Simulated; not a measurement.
# Bands of NbP along high-symmetry lines, by element

NbP, tetragonal, space group I4₁md (No. 109); a = 3.350 Å and c = 11.480 Å. Computed with r²SCAN (a plane-wave cutoff of 500 eV and 10 × 10 × 10 k-points). The size of the dots shows how much of each state lies on each element, as shares of the weight projected on atoms.

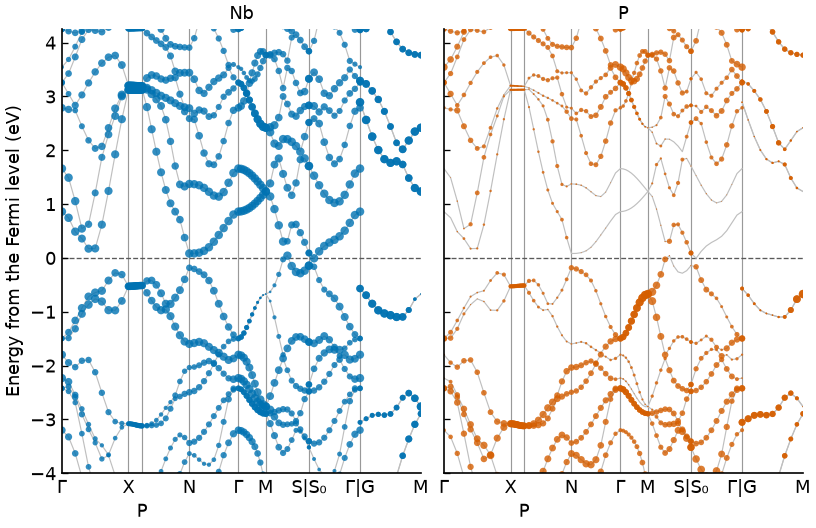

Within 0.3 eV of the Fermi level the states on these lines have 87 % of their weight on Nb and 13 % on P.

Run time: 49 s on 2 threads of Intel Xeon Platinum 8488C (Sapphire Rapids), shared host (SCF, bands and DOS, r2SCAN, NbP, 4 atoms, k-mesh 10×10×10, cutoff 500 eV, dense mesh 18×18×18).
